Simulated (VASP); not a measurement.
# Band structure of Bi

Bi, cubic, space group Im3̄m (No. 229), a = 3.947 Å. These bands were calculated in VASP with the r²SCAN functional (10 × 10 × 10 k-points). Zero is the Fermi level.

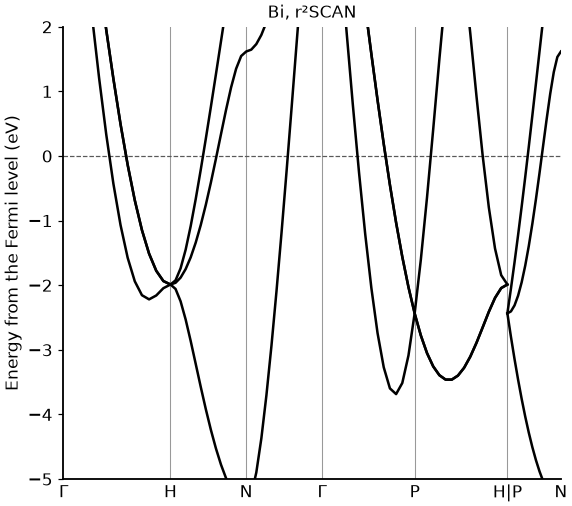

Three bands cross the Fermi level on these lines, so there is no gap. The lowest of them runs from −5.37 eV at N to 5.47 eV at Γ. Another, higher up, runs from −3.46 eV between P and H (about 40 % of the way from P) to 5.47 eV at Γ. No spin–orbit coupling is included, which for Bi changes the bands noticeably. Bi normally takes another structure (R3̄m).

The underlying crystal structure is not the ambient form of Bi, or its cell was measured under non-ambient conditions.

Cost of the run (VASP, SCF and bands, r2SCAN+rVV10, Bi, 1 atom, k-mesh 10×10×10, cutoff 400 eV): 2.8 min of wall time on 2 MPI ranks of AMD EPYC 7R43 (Zen 3), shared host.
